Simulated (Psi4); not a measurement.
# PbS (SMILES [S][Pb]), step by step

Aim: a geometry optimisation (r2SCAN-3c/def2-mTZVPP), then the harmonic vibrations of PbS. 

Program for the calculation: Psi4 1.11.

**Experimental background.**

From Huber and Herzberg, Constants of Diatomic Molecules, for the gas: bond length 2.28686 Å.

The runs below are set against these values where they give the same quantity.

### 1 Starting point

PbS: 2 atoms, total charge 0, spin state singlet. As SMILES, `[S][Pb]`. The bond length is the measured one. The run starts from this shape.

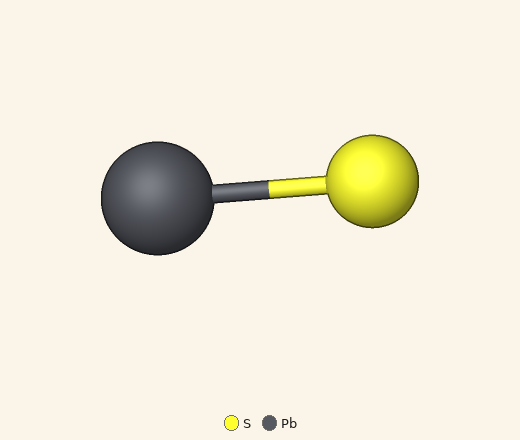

The structure, seen from a chosen angle (sulfur yellow, lead dark grey).

### 2 A structure relaxation at r2SCAN-3c/def2-mTZVPP (density fitting, core potential) (run 1)

The input, input.in:

```
memory 1.6 GB

molecule {
  0 1
  S      0.000000     0.000000     0.000000
  Pb     0.000000     0.000000     2.286863
  units angstrom
  symmetry c1
}

set globals {
  reference rks
  geom_maxiter 60
}

optimize("r2scan-3c")
```

Command:

```sh
$ psi4 -i input.in -o input.out -n 1
```

input.out:

```text
[...]
    !!!  WARNING: ECP capability is in beta. Please check occupations closely.  !!!
[...]
  Running in c1 symmetry.
[...]
  Nuclear repulsion =   81.452355543747046
[...]
  Multiplicity = 1
[...]
  Nalpha       = 19
  Nbeta        = 19
[...]
    Number of basis functions: 63
[...]
 WARNING: Atomic UHF is not converging! Try casting from a smaller basis or call Rob at CCMST.
   -------------------------
[...]
   @DF-RKS iter   1:  -590.91832791075922   -1.17042e+00   1.13320e-02 DIIS/ADIIS
[...]
    !!!  WARNING: ECP capability is in beta. Please check occupations closely.  !!!
[...]
   @DF-RKS iter   8:  -591.17830053921455   -6.36646e-12   4.77511e-09 DIIS
[...]
    Orbital Energies [Eh]
    ---------------------
    Doubly Occupied:
       1A    -88.532718     2A     -7.824281     3A     -5.767965
       4A     -5.766843     5A     -5.766843     6A     -5.461655
       7A     -3.305531     8A     -3.305531     9A     -3.296220
      10A     -0.829833    11A     -0.827402    12A     -0.827399
      13A     -0.820033    14A     -0.820033    15A     -0.620927
      16A     -0.451516    17A     -0.239786    18A     -0.227842
      19A     -0.227842
[...]
  @DF-RKS Final Energy:  -591.17830053921455
   => Energetics <=
    Nuclear Repulsion Energy =             80.5038006634906509
    One-Electron Energy =               -1047.1479410503113741
    Two-Electron Energy =                 417.2466056088473465
    DFT Exchange-Correlation Energy =     -41.7810636831346045
    Empirical Dispersion Energy =           0.0002979218933459
    VV10 Nonlocal Energy =                  0.0000000000000000
    Total Energy =                       -591.1783005392145469
[...]
 Multipole Moments:
 ------------------------------------------------------------------------------------
     Multipole            Electronic (a.u.)      Nuclear  (a.u.)        Total (a.u.)
 ------------------------------------------------------------------------------------
 L = 1.  Multiply by 2.5417464519 to convert [e a0] to [Debye]
 Dipole X            :          0.0000000            0.0000000            0.0000000
 Dipole Y            :         -0.0000000            0.0000000           -0.0000000
 Dipole Z            :         49.4327964          -47.8202157            1.6125807
 Magnitude           :                                                    1.6125807
[...]
  -Total Gradient:
     Atom            X                  Y                   Z
    ------   -----------------  -----------------  -----------------
       1       -0.000000000003    -0.000000000000    -0.000551458734
       2       -0.000000000004     0.000000000000    -0.000136299118
[...]
    Final optimized geometry and variables:
    Molecular point group: c1
    Full point group: C_inf_v
    Geometry (in Angstrom), charge = 0, multiplicity = 1:
    S            0.000000000000     0.000000000000    -2.005504087392
    PB           0.000000000000     0.000000000000     0.308304411346
    Psi4 run time: 0:00:07.89
[...]
```

On the terminal:

```text
Optimizer: Optimization complete!
```

It took 8.7 s on 1 thread of AMD EPYC 9R45 (Zen 5), shared host; peak memory 0.41 GiB.

Steps, from the record of the run:

```csv
step,energy from the first frame kept (eV),largest force (eV/Å)
0,0.0000,0.5603
1,-0.0058,0.2238
2,-0.0069,0.0284
```

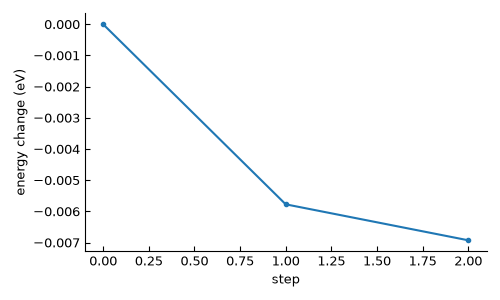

Energy along the run.

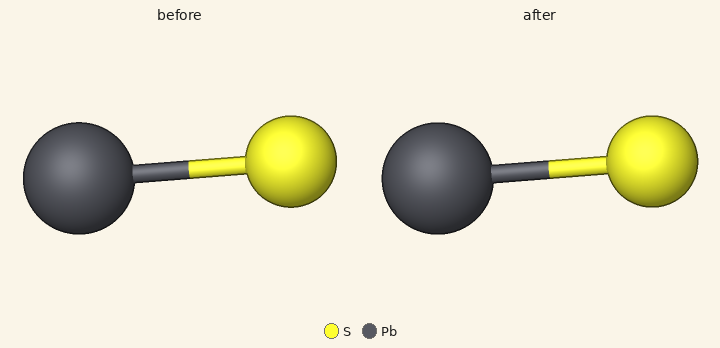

Before and after, at one scale.

After the run. Bond lengths: S1–Pb2 2.314 Å.

### 3 The harmonic vibrations at r2SCAN-3c/def2-mTZVPP (density fitting, core potential) (run 2)

The input, job.in:

```
memory 1600 mb

molecule geom {
  S      0.000000     0.000000    -0.023355
  Pb     0.000000     0.000000     2.290453
  units angstrom
}

set reference rks
set t 400.0
set rotational_symmetry_number 1

result, w = frequencies('r2scan-3c', return_wfn=True)
print_variables()
```

Command:

```sh
$ psi4 -n 1 job.in job.out
```

job.out (excerpt; [...] marks lines left out):

```text
[...]
    !!!  WARNING: ECP capability is in beta. Please check occupations closely.  !!!
[...]
  Running in c2v symmetry.
[...]
  Nuclear repulsion =   80.503818015946010
[...]
  Multiplicity = 1
[...]
  Nalpha       = 19
  Nbeta        = 19
[...]
    Number of basis functions: 63
[...]
   @DF-RKS iter   1:  -590.94546491879180   -1.08519e+00   1.88665e-02 ADIIS/DIIS
[...]
  Running in cs symmetry.
[...]
   @DF-RKS iter  13:  -591.17830053971238   -6.82121e-13   1.02691e-09 DIIS
[...]
  @DF-RKS Final Energy:  -591.17830053971238
   => Energetics <=
    Nuclear Repulsion Energy =             80.5038161165864068
    One-Electron Energy =               -1047.1479733964376919
    Two-Electron Energy =                 417.2466227699533192
    DFT Exchange-Correlation Energy =     -41.7810639522033540
    Empirical Dispersion Energy =           0.0002979223889327
    VV10 Nonlocal Energy =                  0.0000000000000000
    Total Energy =                       -591.1783005397123816
[...]
 Multipole Moments:
 ------------------------------------------------------------------------------------
     Multipole            Electronic (a.u.)      Nuclear  (a.u.)        Total (a.u.)
 ------------------------------------------------------------------------------------
 L = 1.  Multiply by 2.5417464519 to convert [e a0] to [Debye]
 Dipole X            :          0.0000000            0.0000000            0.0000000
 Dipole Y            :          0.0107381           -0.0103878            0.0003503
 Dipole Z            :         49.4327847          -47.8202054            1.6125794
 Magnitude           :                                                    1.6125794
[...]
  -Total Gradient:
     Atom            X                  Y                   Z
    ------   -----------------  -----------------  -----------------
       1        0.000000000000    -0.000000119800    -0.000551320692
       2        0.000000000000    -0.000000029579    -0.000136433934
[...]
  ==> Harmonic Vibrational Analysis <==
[...]
  Freq [cm^-1]                 440.5061
[...]
  IR activ [km/mol]            37.1577
[...]
  Total E_0, Enthalpy at 0 [K]                                                         -591.17729699 [Eh]
[...]
  Total H, Enthalpy at  400.00 [K]                                                     -591.17234573 [Eh]
[...]
  Total G, Gibbs energy at  400.00 [K]                                                 -591.21221606 [Eh]
[...]
```

The script printed:

```text
Warning: used thermodynamics relations inappropriate for low-frequency modes: ['440.5061']
```

It took 14 s on 1 thread of AMD EPYC 9R45 (Zen 5), shared host; peak memory 0.41 GiB.

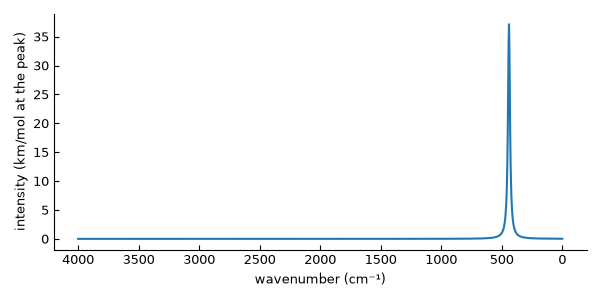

Harmonic infrared spectrum, unscaled, lines broadened by 10 cm⁻¹.

### 4 Outcome

| quantity | value |
| --- | --- |
| run 1, r2SCAN-3c/def2-mTZVPP: total energy at the end | -591.17830 Eh |
| run 1, r2SCAN-3c/def2-mTZVPP: dipole moment | 4.10 D |
| run 1, r2SCAN-3c/def2-mTZVPP: HOMO energy | -6.20 eV |
| run 1, r2SCAN-3c/def2-mTZVPP: LUMO energy | -3.00 eV |
| run 1, r2SCAN-3c/def2-mTZVPP: HOMO–LUMO gap | 3.20 eV |
| run 1, r2SCAN-3c/def2-mTZVPP: bond length | 2.314 Å |
| run 2, r2SCAN-3c/def2-mTZVPP: harmonic wavenumber | 441 cm⁻¹ |
| run 2, r2SCAN-3c/def2-mTZVPP: zero-point energy | 2.6 kJ/mol |
| run 2, r2SCAN-3c/def2-mTZVPP: ideal-gas entropy at 400 K (symmetry number 1 as used) | 62.5 cal/(mol K) |

**Reading.** The optimisation (run 1, r2SCAN-3c/def2-mTZVPP) took 3 steps and changed the energy by -0.007 eV. The measured bond length is 2.287 Å (Huber and Herzberg, Constants of Diatomic Molecules); the computed value is 0.027 Å (1.2 %) too high. The one mode (run 2, r2SCAN-3c/def2-mTZVPP) is real, so the shape is a minimum at this level.
